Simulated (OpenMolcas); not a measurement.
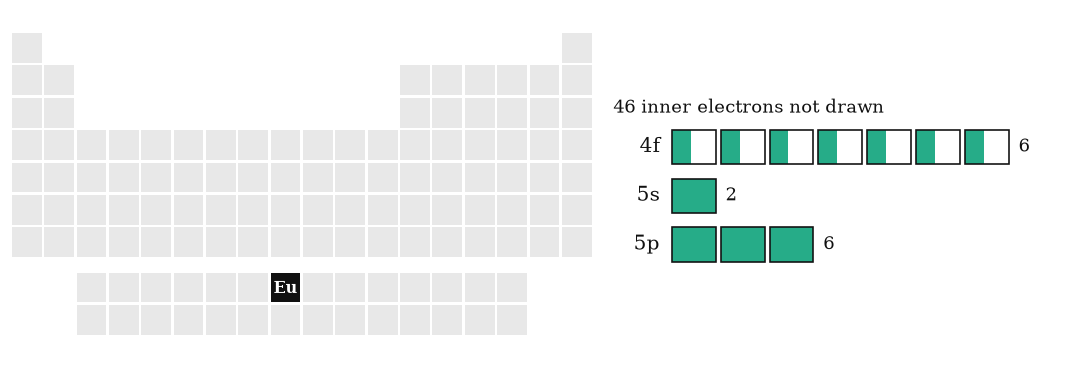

Left, the place of europium in the periodic table; right, the outer shells of the leading configuration of the lowest level: a box for each of the 2l + 1 orbitals, shaded by the share of the shell that is filled, with the electron count at the right.

## Multiconfigurational calculation for Eu³⁺ (part 1 of 2)

- system: Eu³⁺, among 6 point charges of −1.5 e at 2.56 Å, octahedron (Oh), whose field is part of the energies.
- method: state-averaged CASSCF, active space 6 electrons in the shell 4f, basis ANO-RCC-VDZP, DKH2 scalar Hamiltonian, spin-orbit coupling by RASSI with atomic mean-field integrals (OpenMolcas)

### The input
```
&GATEWAY
Coord
1

Eu 0.0 0.0 0.0
Basis=ANO-RCC-VDZP
Group=XYZ
NoMove
AngMom=0.0 0.0 0.0
AMFI
XField
3 Angstrom 0
2.560000 0.000000 0.000000 -1.500000
0.000000 2.560000 0.000000 -1.500000
0.000000 0.000000 2.560000 -1.500000
&SEWARD
&RASSCF
FileOrb=start.orb
Symmetry=1
Spin=7
nActEl=6 0 0
Inactive=15 12
Ras2=0 7
CIRoot=7 7 1
SDav=7
CIMx=300
Iter=120 100
PrWF=0.3
OrbListing=Nothing
MaxOrb=0
>>> COPY $Project.JobIph JOB001
&RASSCF
FileOrb=start.orb
Symmetry=1
Spin=5
nActEl=6 0 0
Inactive=15 12
Ras2=0 7
CIRoot=140 140 1
SDav=140
CIMx=300
Iter=120 100
PrWF=0.3
OrbListing=Nothing
MaxOrb=0
CIOnly
>>> COPY $Project.JobIph JOB002
&RASSCF
FileOrb=start.orb
Symmetry=1
Spin=3
nActEl=6 0 0
Inactive=15 12
Ras2=0 7
CIRoot=162 162 1
SDav=588
CIMx=300
Iter=120 100
PrWF=0.3
OrbListing=Nothing
MaxOrb=0
CIOnly
>>> COPY $Project.JobIph JOB003
&RASSI
NrOfJobIphs=3 7 77 3
1 2 3 4 5 6 7
1 2 3 4 5 6 7 8 9 10 11 12 13 14 15 16 17 18 19 20 21 22 23 24 25 26 27
28 29 30 31 32 33 34 35 36 37 38 39 40 41 42 43 44 45 46 47 48 49 50 51
52 53 54 55 56 57 58 59 60 61 62 63 64 65 66 67 68 69 70 71 72 73 74 75
76 77
1 2 3
IphNames
JOB001
JOB002
JOB003
EJob
SpinOrbit
DIPRint=1.0
SOCoupling=1000.0
Subsets=2
Property=9
'ANGMOM' 1 'ANGMOM' 2 'ANGMOM' 3 'MLTPL  1' 1 'MLTPL  1' 2 'MLTPL  1' 3
'AMFI' 1 'AMFI' 2 'AMFI' 3
SOProperty=3
'ANGMOM' 1 'ANGMOM' 2 'ANGMOM' 3
```

The file start.orb holds starting orbitals from an earlier step. A driver script formed the levels outside the program, from RASSI's spin-orbit matrix and the active-space energies, averaged over the components of each term or state.

Hardware: 1 thread of Arm Neoverse V1, 24 GiB of memory available, shared host.

Command:
```bash
OMP_NUM_THREADS=1 MOLCAS_MEM=2252 MOLCAS_PROJECT=a pymolcas a.inp > a.log  # once for each step of the input, in one work folder
```

### The program's output (extracts)
```
--- SEWARD ---
Basis set label: EU.ANO-RCC...7S6P4D2F1G.

      Electronic valence basis set:
      ------------------
      Associated Effective Charge  63.000000 au
      Associated Actual Charge     63.000000 au
      Nuclear Model: Point charge

      Shell  nPrim  nBasis  Cartesian Spherical Contaminant
         s      25       7        X
         p      22       6        X
         d      15       4                 X
         f      11       2                 X
         g       4       1                 X
                  Relativistic Douglas-Kroll-Hess integrals:
                    - DKH order of Hamiltonian: 2
                    - DKH order of Properties : 0
                  Atomic mean-field integrals
--- RASSCF ---
Wave function specifications:
      -----------------------------

      Number of closed shell electrons          54
      Number of electrons in active shells       6
      Max number of holes in RAS1 space          0
      Max nr of electrons in RAS3 space          0
      Number of inactive orbitals               27
      Number of active orbitals                  7
      Number of secondary orbitals              34
      Spin quantum number                      3.0
      State symmetry                             1
Orbital specifications:
      -----------------------

      Symmetry species                           1   2
                                                ag  au
      Frozen orbitals                            0   0
      Inactive orbitals                         15  12
      Active orbitals                            0   7
      RAS1 orbitals                              0   0
      RAS2 orbitals                              0   7
      RAS3 orbitals                              0   0
      Secondary orbitals                        21  13
      Deleted orbitals                           0   0
      Number of basis functions                 36  32
      Number of CSFs                             7
      Number of root(s) required                 7
      Iter CI   SX   CI       RASSCF       Energy    max ROT     max BLB   max BLB  Level Ln srch  Step   QN
          iter iter root      energy       change     param      element    value   shift minimum  type update
 Nr of preliminary CI iterations:   1
      Total energies have been shifted. Add               -10000.00 au
        1   1    8    0  -838.94886023    0.00E+00  -9.39E-02   10  23 2 -2.97E-01*  0.00   0.00    SX    NO
        2   1    8    0  -839.05658238   -1.08E-01*  7.40E-02   13  26 1 -1.49E-01*  0.25   0.00    SX    NO
        3   1    8    0  -839.08611134   -2.95E-02* -5.25E-02    9  25 2  1.04E-01*  0.00   0.00    SX    NO
        4   1    8    0  -839.09394604   -7.83E-03*  4.23E-02   12  25 2  7.71E-02*  0.17   0.00    SX    NO
        5   1    8    0  -839.10070208   -6.76E-03*  1.64E-02    9  25 2  6.01E-02*  0.01   0.57    LS   YES
        6   1    7    0  -839.10952718   -8.83E-03* -2.22E-03    9  25 2  7.07E-03*  0.07   1.10    QN   YES
        7   1    6    0  -839.10960222   -7.50E-05* -1.62E-03   16  22 2  6.11E-04*  0.08   0.98    QN   YES
        8   1    6    0  -839.10960281   -5.84E-07* -7.40E-04   16  22 2 -4.92E-04*  0.08   0.54    LS   YES
        9   1    6    0  -839.10960427   -1.46E-06* -1.92E-05    8  24 2 -1.29E-04*  0.08   1.00    QN   YES
       10   1    4    0  -839.10960429   -1.53E-08*  4.07E-06   12  25 2  7.62E-06   0.08   1.04    QN   YES
       11   1    3    0  -839.10960429   -1.64E-10   9.94E-07   12  29 2  1.15E-06   0.08   1.21    QN   YES
      Convergence after 11 iterations
       12   1    3    0  -839.10960429    3.64E-12   9.94E-07   12  25 2 -1.95E-07   0.08   1.21    QN   YES
      Natural orbitals and occupation numbers for root  1
      sym 2:   1.000000   1.000000   1.000000   1.000000   1.000000   1.000000  -0.000000
      Natural orbitals and occupation numbers for root  2
      sym 2:   0.000000   1.000000   1.000000   1.000000   1.000000   1.000000   1.000000
      Natural orbitals and occupation numbers for root  3
      sym 2:   1.000000   1.000000   1.000000  -0.000000   1.000000   1.000000   1.000000
::    RASSCF root number  1 Total energy: -10839.11025340
::    RASSCF root number  2 Total energy: -10839.11025340
::    RASSCF root number  3 Total energy: -10839.11025340
::    RASSCF root number  4 Total energy: -10839.10933235
::    RASSCF root number  5 Total energy: -10839.10933235
::    RASSCF root number  6 Total energy: -10839.10933235
::    RASSCF root number  7 Total energy: -10839.10847276
--- RASSCF ---
Wave function specifications:
      -----------------------------

      Number of closed shell electrons          54
      Number of electrons in active shells       6
      Max number of holes in RAS1 space          0
      Max nr of electrons in RAS3 space          0
      Number of inactive orbitals               27
      Number of active orbitals                  7
      Number of secondary orbitals              34
      Spin quantum number                      2.0
      State symmetry                             1
Orbital specifications:
      -----------------------

      Symmetry species                           1   2
                                                ag  au
      Frozen orbitals                            0   0
      Inactive orbitals                         15  12
      Active orbitals                            0   7
      RAS1 orbitals                              0   0
      RAS2 orbitals                              0   7
      RAS3 orbitals                              0   0
      Secondary orbitals                        21  13
      Deleted orbitals                           0   0
      Number of basis functions                 36  32
      Number of CSFs                           140
      Number of root(s) required               140
      Iter CI   SX   CI       RASSCF       Energy    max ROT     max BLB   max BLB  Level Ln srch  Step   QN
          iter iter root      energy       change     param      element    value   shift minimum  type update
 Nr of preliminary CI iterations:   1
        1   1    0    0-10838.88621359    0.00E+00   0.00E+00   14  27 2 -1.74E-02*  0.00   0.00    SX    NO
      Natural orbitals and occupation numbers for root  1
      sym 2:   0.906340   0.912326   0.774691   0.770987   0.823549   0.888115   0.923992
      Natural orbitals and occupation numbers for root  2
      sym 2:   0.775171   0.929649   0.874125   0.886511   0.933135   0.816033   0.785376
      Natural orbitals and occupation numbers for root  3
      sym 2:   0.780677   0.938491   0.861848   0.871980   0.791658   0.940116   0.815230
::    RASSCF root number  1 Total energy: -10838.99907286
::    RASSCF root number  2 Total energy: -10838.99907286
::    RASSCF root number  3 Total energy: -10838.99907286
::    RASSCF root number  4 Total energy: -10838.99881678
::    RASSCF root number  5 Total energy: -10838.99881678
::    RASSCF root number  6 Total energy: -10838.98378917
::    RASSCF root number  7 Total energy: -10838.98378917
::    RASSCF root number  8 Total energy: -10838.98378917
::    RASSCF root number  9 Total energy: -10838.98370131
::    RASSCF root number 10 Total energy: -10838.98370131
::    RASSCF root number 11 Total energy: -10838.98344128
::    RASSCF root number 12 Total energy: -10838.98344128
::    RASSCF root number 13 Total energy: -10838.98344128
::    RASSCF root number 14 Total energy: -10838.98306536
::    RASSCF root number 15 Total energy: -10838.98306536
::    RASSCF root number 16 Total energy: -10838.98306536
::    RASSCF root number 17 Total energy: -10838.98227986
::    RASSCF root number 18 Total energy: -10838.98227986
::    RASSCF root number 19 Total energy: -10838.98223902
::    RASSCF root number 20 Total energy: -10838.98223902
::    RASSCF root number 21 Total energy: -10838.98223902
::    RASSCF root number 22 Total energy: -10838.98217170
::    RASSCF root number 23 Total energy: -10838.97760376
::    RASSCF root number 24 Total energy: -10838.97744115
::    RASSCF root number 25 Total energy: -10838.97744115
::    RASSCF root number 26 Total energy: -10838.97744115
::    RASSCF root number 27 Total energy: -10838.97731882
::    RASSCF root number 28 Total energy: -10838.97731882
::    RASSCF root number 29 Total energy: -10838.97683627
::    RASSCF root number 30 Total energy: -10838.97683627
--- RASSCF ---
Wave function specifications:
      -----------------------------

      Number of closed shell electrons          54
      Number of electrons in active shells       6
      Max number of holes in RAS1 space          0
      Max nr of electrons in RAS3 space          0
      Number of inactive orbitals               27
      Number of active orbitals                  7
      Number of secondary orbitals              34
      Spin quantum number                      1.0
      State symmetry                             1
Orbital specifications:
      -----------------------

      Symmetry species                           1   2
                                                ag  au
      Frozen orbitals                            0   0
      Inactive orbitals                         15  12
      Active orbitals                            0   7
      RAS1 orbitals                              0   0
      RAS2 orbitals                              0   7
      RAS3 orbitals                              0   0
      Secondary orbitals                        21  13
      Deleted orbitals                           0   0
      Number of basis functions                 36  32
      Number of CSFs                           588
      Number of root(s) required               162
      Iter CI   SX   CI       RASSCF       Energy    max ROT     max BLB   max BLB  Level Ln srch  Step   QN
          iter iter root      energy       change     param      element    value   shift minimum  type update
 Nr of preliminary CI iterations:   1
        1   1    0    0-10838.87865482    0.00E+00   0.00E+00   14  27 2 -1.90E-02*  0.00   0.00    SX    NO
      Natural orbitals and occupation numbers for root  1
      sym 2:   0.847191   0.859338   0.867695   0.847500   0.865407   0.868853   0.844017
      Natural orbitals and occupation numbers for root  2
      sym 2:   0.847246   0.861105   0.871031   0.844852   0.866795   0.863283   0.845687
      Natural orbitals and occupation numbers for root  3
      sym 2:   0.844749   0.860937   0.863286   0.847004   0.870671   0.867238   0.846115
::    RASSCF root number  1 Total energy: -10838.90552108
::    RASSCF root number  2 Total energy: -10838.90552108
::    RASSCF root number  3 Total energy: -10838.90552108
::    RASSCF root number  4 Total energy: -10838.90024353
::    RASSCF root number  5 Total energy: -10838.90024353
::    RASSCF root number  6 Total energy: -10838.90024353
::    RASSCF root number  7 Total energy: -10838.90022941
::    RASSCF root number  8 Total energy: -10838.90022941
::    RASSCF root number  9 Total energy: -10838.90022941
::    RASSCF root number 10 Total energy: -10838.90018520
::    RASSCF root number 11 Total energy: -10838.90014048
::    RASSCF root number 12 Total energy: -10838.90014048
::    RASSCF root number 13 Total energy: -10838.90014048
::    RASSCF root number 14 Total energy: -10838.90012757
::    RASSCF root number 15 Total energy: -10838.90012757
::    RASSCF root number 16 Total energy: -10838.90011629
::    RASSCF root number 17 Total energy: -10838.90011629
::    RASSCF root number 18 Total energy: -10838.90011629
::    RASSCF root number 19 Total energy: -10838.89991663
::    RASSCF root number 20 Total energy: -10838.89991663
::    RASSCF root number 21 Total energy: -10838.89991663
::    RASSCF root number 22 Total energy: -10838.89990774
::    RASSCF root number 23 Total energy: -10838.89990774
::    RASSCF root number 24 Total energy: -10838.89989933
::    RASSCF root number 25 Total energy: -10838.89989933
::    RASSCF root number 26 Total energy: -10838.89989933
::    RASSCF root number 27 Total energy: -10838.89607061
::    RASSCF root number 28 Total energy: -10838.89602442
::    RASSCF root number 29 Total energy: -10838.89602442
::    RASSCF root number 30 Total energy: -10838.89602442
--- RASSI ---
SPIN-FREE ENERGIES:
  (Shifted by EMIN (a.u.) =     -10839.1102534020)

 SF State       Relative EMIN(au)   Rel lowest level(eV)    D:o, cm**(-1)      L_eff

     1             0.0000000000        0.0000000000              0.0000         3.0
     2             0.0000000000        0.0000000000              0.0000         3.0
     3             0.0000000000        0.0000000000              0.0000         3.0
     4             0.0009210543        0.0250631650            202.1481         3.0
     5             0.0009210543        0.0250631650            202.1481         3.0
     6             0.0009210543        0.0250631650            202.1481         3.0
     7             0.0017806402        0.0484536882            390.8054         3.0
     8             0.1111805405        3.0253766313          24401.3081         2.0
     9             0.1111805405        3.0253766313          24401.3081         2.0
    10             0.1111805405        3.0253766313          24401.3081         2.0
    11             0.1114366204        3.0323449192          24457.5112         2.0
    12             0.1114366204        3.0323449192          24457.5112         2.0
    13             0.1264642279        3.4412669504          27755.6898         8.0
    14             0.1264642279        3.4412669504          27755.6898         8.0
    15             0.1264642279        3.4412669504          27755.6898         8.0
    16             0.1265520877        3.4436577388          27774.9728         8.0
    17             0.1265520877        3.4436577388          27774.9728         8.0
    18             0.1268121263        3.4507337502          27832.0447         8.0
    19             0.1268121263        3.4507337502          27832.0447         8.0
    20             0.1268121263        3.4507337502          27832.0447         8.0
    21             0.1271880380        3.4609628274          27914.5477         8.0
    22             0.1271880380        3.4609628274          27914.5477         8.0
    23             0.1271880380        3.4609628274          27914.5477         8.0
    24             0.1279735419        3.4823374768          28086.9459         8.0
    25             0.1279735419        3.4823374768          28086.9459         8.0
    26             0.1280143805        3.4834487536          28095.9090         8.0
    27             0.1280143805        3.4834487536          28095.9090         8.0
    28             0.1280143805        3.4834487536          28095.9090         8.0
    29             0.1280817015        3.4852806516          28110.6842         8.0
    30             0.1326496421        3.6095806457          29113.2313         4.0
    31             0.1328122532        3.6140055194          29148.9203         4.0
    32             0.1328122532        3.6140055194          29148.9203         4.0
    33             0.1328122532        3.6140055194          29148.9203         4.0
    34             0.1329345821        3.6173342587          29175.7684         4.0
    35             0.1329345821        3.6173342587          29175.7684         4.0
    36             0.1334171284        3.6304650138          29281.6751         4.0
    37             0.1334171284        3.6304650138          29281.6751         4.0
    38             0.1334171284        3.6304650138          29281.6751         4.0
    39             0.1529557842        4.1621389222          33569.9144         5.0
    40             0.1529557842        4.1621389222          33569.9144         5.0
Eigenvalues of complex Hamiltonian:
   -----------------------------------
  (Shifted by EMIN (a.u.) =     -10839.1102534020)

 SO State       Relative EMIN(au)   Rel lowest level(eV)    D:o, cm**(-1)     J-value
```

(Continued in part 2.) Outcome of the run: converged.

Time and hardware: the OpenMolcas run behind this took 63 s (wall time) on one thread of Arm Neoverse V1. The machine was shared, so the time is rough.
